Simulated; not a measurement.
# The substitutional impurity Sc_Si in SiC (F-43m) at charge 0, part 2 of 2

Aim: the structure, spin and electronic states of Sc_Si in SiC (F-43m) with charge 0. The model is a cell of 54 host atoms with 1 Si taken out and 1 Sc put in.

Plane-wave PAW DFT, r2SCAN; relaxation and single points of a defect supercell.

So far: The starting structure; Relaxing the atoms, r2SCAN.

### 3. Levels and charges at this geometry

Level of this step: plane-wave PAW DFT, r2SCAN; single point of a neutral defect supercell on the structure relaxed with r2SCAN; PAW set soft_1.

This run also reports how far each state near the gap is spread, and the spin density at the nuclei.

q0_M1.point/input.yaml reads:

```yaml
crystal:
  checkpoint: "../q0_M1.relax.run"
  host: checkpoint
basis:
  ecutwfc: 500
  xc_grid: 2
hamiltonian:
  xc: r2scan
  pseudopotentials: { kind: paw, paw: { folder: soft_1 } }
kpoints:
  mp_grid: { grid: [2, 2, 2], shift: [0.5, 0.5, 0.5] }
magnetization:
  spin_polarized: true
  initial_magnetization: 1
  spin_locking: { lock_magnetization: hard }
scf:
  occupations: { method: fixed }
  max_iter: 80
output:
  forces: true
  eigenvalues: true
  charged_corrections:
    epsilon: 7.06
    static_epsilon: 10.43
    defect_position: [0.333333, 0.666667, 0.666667]
  eigenstates: { localisation: true }
  populations: true
  efg: {}
checkpoint:
  read: "../q0_M1.relax.run"
  write: "../q0_M1.point.run"
  compress: false
  write_wavefunctions: false
  write_every: 100000
```

Run with:

```console
> dft run input.yaml --threads 4 --pin off --max-ram 7536MiB --backend cpu --events-out ev --progress --plain --runs-dir out
```

Numbers of over 12 decimals in the logs are rounded to 6 here.

Log:

```text
[...]
crystal.checkpoint: the structure is that of <dir>, a `relax` run, at its step 8: its result, under r2scan at a charge of 0 e; 54 atoms read, 0 with a starting moment; crystal.structure_sha256 for this input is
[...]
Crystal: 54 atoms, lattice volume = 558.142 Å³
Basis set: ecut = 500 eV, 14163 PW (Γ), exchange–correlation on 144×144×144 points (8 copies of the dense FFT grid, shifted against one another)
Bands: 166, of which v1, the nominal top of the filled ones, is band 112 counted from 1 (111 counted from 0)
Symmetry: 1 space group operations
[...]
k-points: 4 of 8 (time reversal used)
[...]
Stability of the state it starts from, as read at its close in the collinear treatment: not read, because the mixer in use, unlike msr1, does not test its closes by its own steps (another_mixer); its run was given moments
Starting moments: Σ|m| = 1 μB on 54 of 54 sites; this step starts from the density that it was given
[...]
SCF iter   1: F=—  HF=-25564.400549 eV  |F-HF|=—  |Δ(HF+E_count)|=         —  Δρ=3.47e-7 (↑2.97e-7 ↓3.47e-7)  dr2=1.72e-9  dr2_τ=1.15e-11  dr2_m=1.93e-11  M=1.000 μB ∫|m|=1.162 μB  β_m=1.20  ethr=2.44e-12  ⟨swp⟩=3.5  Hψ=3118  notcnv=0
[...]
SCF iter   2: F=-25564.400549 eV  HF=-25564.400549 eV  |F-HF|=2.62e-10  |Δ(HF+E_count)|=  3.35e-10  Δρ=2.41e-7 (↑2.27e-7 ↓2.41e-7)  dr2=8.60e-10  dr2_τ=5.74e-12  dr2_m=2.00e-12  M=1.000 μB ∫|m|=1.162 μB  ethr=1.00e-12  ⟨swp⟩=2.0  Hψ=2213  notcnv=0
SCF 1 converged in 2 iterations: F = -25564.400549 eV  dr2 = 8.60e-10
[...]
this state was not tested for a lower state beside it, because the mixer in use, unlike msr1, does not test its closes by its own steps (another_mixer; see scf.mixing.algorithm and scf.lower_state_search)
SCF converged after 2 iterations
Magnetization: 1.0000 μB (112.0000 up, 111.0000 down)
Absolute magnetization: 1.1639 μB (∫|ρ↑−ρ↓|, with the PAW one-centre terms)
[...]
Per-site moments (μB) at R_I (Å): [(-4.813046705913533e-5, 0.777196), (0.000782751, 0.777373), (-3.6795567425529776e-5, 0.777166), [... 51 left out ...]
Free energy (F): -25564.400549 eV
[...]
Internal energy: -25564.400549 eV  (E = F + TS)
E sigma→0 (E₀):  -25564.400549 eV
Fermi energy:    9.686538 (↑ 9.591201, ↓ 9.686538) eV
[...]
--- Forces (eV/Å), atoms counted from 1 ---
  atom   1  Si     0.00014060     0.00021919    -0.00171700
  atom   2  C     -0.00071797     0.00037791     0.00048469
  [... 2 atoms left out ...]
  atom   5  Si     0.00001091    -0.00127833    -0.00188652
  [... 7 atoms left out ...]
  atom  13  Si     0.00400515    -0.00319631    -0.00248544
  [... 3 atoms left out ...]
  atom  17  Si     0.00196859    -0.00337654    -0.00094066
  atom  18  C     -0.00331387     0.00114945     0.00506312
  [... 2 atoms left out ...]
  atom  21  Si    -0.00142404    -0.00052106    -0.00015987
  [... 1 atom left out ...]
  atom  23  Si     0.00031104    -0.00084916     0.00014727
  [... 6 atoms left out ...]
  atom  30  C     -0.00171444     0.00158866     0.00384696
  [... 3 atoms left out ...]
  atom  34  C     -0.00012426     0.00096747    -0.00194522
  atom  35  Sc     0.00396942    -0.00442037    -0.00350408
  atom  36  C     -0.00046474     0.00265192     0.00144094
  [... 18 atoms left out ...]
  max |Σ_I F_I| component: 4.61e-3 eV/Å
--- PAW observables at the nuclei: V_zz in 10²¹ V/m², potentials from the cell's mean, atoms counted from 1 ---
  [... 8 lines on atoms farther from the defect left out ...]
  atom   5  Si V_zz =    -1.280848   η = 0.0799   by run symmetry: allowed
            electrostatic potential = -1361.803057 V   contact ρ = 12850.589548 e/Å³   contact ρ_s (e/Å³): all electrons +0.001029, valence +0.000759
  [... 14 lines on atoms farther from the defect left out ...]
  atom  13  Si V_zz =    +1.139742   η = 0.5023   by run symmetry: allowed
[...]
atom  17  Si V_zz =    +1.095672   η = 0.4605   by run symmetry: allowed
[...]
atom  18  C  V_zz =    -1.737241   η = 0.0177   by run symmetry: allowed
[...]
atom  21  Si V_zz =    -1.281649   η = 0.0805   by run symmetry: allowed
[...]
atom  23  Si V_zz =    -1.296636   η = 0.0674   by run symmetry: allowed
[...]
atom  30  C  V_zz =    +1.857400   η = 0.0172   by run symmetry: allowed
[...]
atom  34  C  V_zz =    -1.737906   η = 0.0177   by run symmetry: allowed
[...]
atom  35  Sc V_zz =    +2.167060   η = 0.0780   by run symmetry: allowed
[...]
atom  36  C  V_zz =    -1.607259   η = 0.0019   by run symmetry: allowed
[...]
--- Band table (eV; the first three rows and the last of 8) ---
[...]
[... further k-points left out ...]
--- Löwdin populations: 54 sites ---
  site symbol       q [e]    m [muB]
     0     Si      2.9491    -0.0002
     1      C      4.9703     0.0013
  [... 2 atoms left out ...]
     4     Si      2.9436     0.0010
  [... 7 atoms left out ...]
    12     Si      2.9483    -0.0013
  [... 3 atoms left out ...]
    16     Si      2.9472    -0.0012
    17      C      5.0024     0.0422
  [... 2 atoms left out ...]
    20     Si      2.9436     0.0009
  [... 1 atom left out ...]
    22     Si      2.9429    -0.0001
  [... 6 atoms left out ...]
    29      C      4.8552     0.5075
  [... 3 atoms left out ...]
    33      C      5.0022     0.0426
    34     Sc     10.0513     0.1324
    35      C      5.0004     0.0542
  [... 18 atoms left out ...]
  spilling = 0.009791 (of n_electrons = 223.000000)
```

The job ended after 43 s (4 threads of Arm Neoverse V2, shared host; peak memory 2.8 GiB; 2.7 min of CPU time).

From eigenstates.tsv, first k-point; energies on the run's zero. The participation number counts the atoms that a state is spread over, of 54; bands count from 0.

```tsv
spin	band	energy (eV)	occupation	participation	largest share on	share
down	105	8.788	1.00	35.5	C12	0.06
down	106	8.812	1.00	36.4	C16	0.06
down	107	9.229	1.00	32.0	C18	0.06
down	108	9.297	1.00	36.4	C10	0.05
down	109	9.410	1.00	8.4	C36	0.29
down	110	9.587	1.00	12.7	C18	0.16
down	111	10.072	0.00	6.2	C30	0.35
down	112	12.346	0.00	47.8	Sc35	0.05
down	113	12.427	0.00	49.5	Sc35	0.04
down	114	12.436	0.00	49.5	Sc35	0.04
down	115	12.985	0.00	33.8	Sc35	0.12
up	106	8.769	1.00	35.5	C28	0.06
up	107	9.084	1.00	21.6	C30	0.14
up	108	9.197	1.00	29.0	C18	0.08
up	109	9.262	1.00	10.0	C36	0.27
up	110	9.420	1.00	34.2	Sc35	0.06
up	111	9.517	1.00	15.5	C34	0.14
up	112	12.319	0.00	47.0	Sc35	0.05
up	113	12.397	0.00	48.4	Sc35	0.05
up	114	12.415	0.00	49.1	Sc35	0.04
up	115	12.953	0.00	31.0	Sc35	0.13
up	116	13.018	0.00	31.6	Sc35	0.13
```

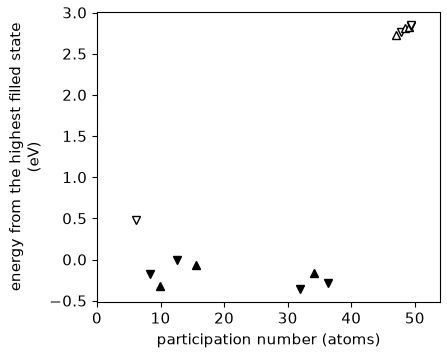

States next to the filling edge at the first k-point: energy against spread. Filled marks are occupied, open marks empty; triangles up and down are the spins.

Under r2SCAN at the first k-point of a 2×2×2 shifted mesh, the highest filled state is spin down, spread over 13 of 54 atoms, and the lowest empty one, 0.48 eV above it, is spin down, spread over 6 of 54 atoms.

Löwdin populations of the atoms near the centre, and their excess over far atoms of the same element, which can also hold differences between inequivalent host sites (the log counts sites from 0):

```tsv
atom	distance from the centre (Å)	electrons	excess
Sc35	0.10	10.051	-
C18	2.04	5.002	0.037
C34	2.06	5.002	0.037
C36	2.06	5.000	0.035
C30	2.23	4.855	-0.110
Si5	3.07	2.944	-0.003
Si23	3.08	2.943	-0.004
Si21	3.08	2.944	-0.003
```

The largest moments in the atoms' spheres: C30 0.30, Sc35 0.08, C24 0.05, C20 0.05, C42 0.05, C36 0.03 μB.

Contact couplings A = (2/3) μ0 ge μB gN μN ρs / (2S h), for each element's most abundant magnetic isotope:

```tsv
atom	isotope	distance from the centre (Å)	contact spin density (e/Å³)	A (MHz)
Sc35	45Sc	0.10	0.446	71.9
C30	13C	2.23	0.429	71.4
Si29	29Si	3.14	-0.193	25.4
Si47	29Si	3.15	-0.189	24.9
Si25	29Si	3.14	-0.189	24.9
C24	13C	4.74	0.0642	10.7
C20	13C	4.74	0.0607	10.1
C42	13C	4.73	0.0604	10.1
Si19	29Si	5.33	-0.0529	7.0
Si41	29Si	5.32	-0.0527	6.9
```

From the caveats of place-levels on the r2SCAN run of this state at a 2×2×2 shifted mesh, each cut to its opening words:

- charge 0 (1 μB): its alignment with the host at atomic sites is doubtful: the mean over the far sites moves by +0.0747 eV from their farther parts to their nearer, more than [...]
- charge 0 (1 μB): the far atoms show a dipole or second moment of the defect's charge, for which the correction takes or leaves out 0.116 eV: further moments aren't read, and [...]
- charge 0 (1 μB): flagged: stability check not made

### 4. Results

```yaml
charge: 0
total_moment: 1.00 μB, locked in the input
energy_gained_in_the_first_finished_relaxation_of_this_state_as_set_up: 4.23 eV, from the randomly displaced start
largest_displacement_from_the_ideal_sites: 0.34 Å
neighbours_of_sc35: C 2.09, C 2.09, C 2.09, C 2.13, Si 3.06, Si 3.06, Si 3.06, Si 3.09, Si 3.09, Si 3.09, Si 3.09, Si 3.10, Si 3.10 Å
move_of_sc35_off_its_site: 0.09 Å
highest_filled_state_at_the_first_k_point: spin down, spread over 13 of 54 atoms
lowest_empty_state_at_the_first_k_point: 0.48 eV above it, spin down, spread over 6 of 54 atoms
largest_moment_in_an_atom_s_sphere: 0.30 μB on C30
largest_contact_hyperfine_coupling: 72 MHz (45Sc, Sc35)
```

**Reading.** At charge 0 the cell relaxes by 4.23 eV from its start (a figure that depends in part on that start) in its first finished relaxation; after the last one (r2SCAN) atoms stand up to 0.34 Å from the ideal sites; at the first k-point the highest filled state is spread over 13 of 54 atoms and the lowest empty one lies 0.48 eV above it. place-levels (r2SCAN) holds charge 0 at 1 μB, and puts (+1/0) at -0.02 eV and (0/−1) at 0.50 eV above the valence top, with a gap of 1.71 eV. The energy fell by 4.230 eV from the randomly displaced start; against the sites as typed, C30 ends farthest off, by 0.34 Å, once the mean shift is taken out. Keep in mind: r2SCAN makes the gap too small and tends to spread out bound carriers.

[Logs are printed without paths, hosts, clocks, repeated set-up lines and the standing remarks that a program may print on its own settings, such as how far it seeks lower states.]

[Hosts, paths, dates, database ids (printed as entryN), source tags and the programs' standing remarks are cut or masked in the printed files.]

[A defect's name tells the site on which it was built; relaxed atoms can leave that site.]

[For some hosts the program warned that the k-mesh of the response run may be too coarse for force constants and the static dielectric constant; such warnings are not shown here.]
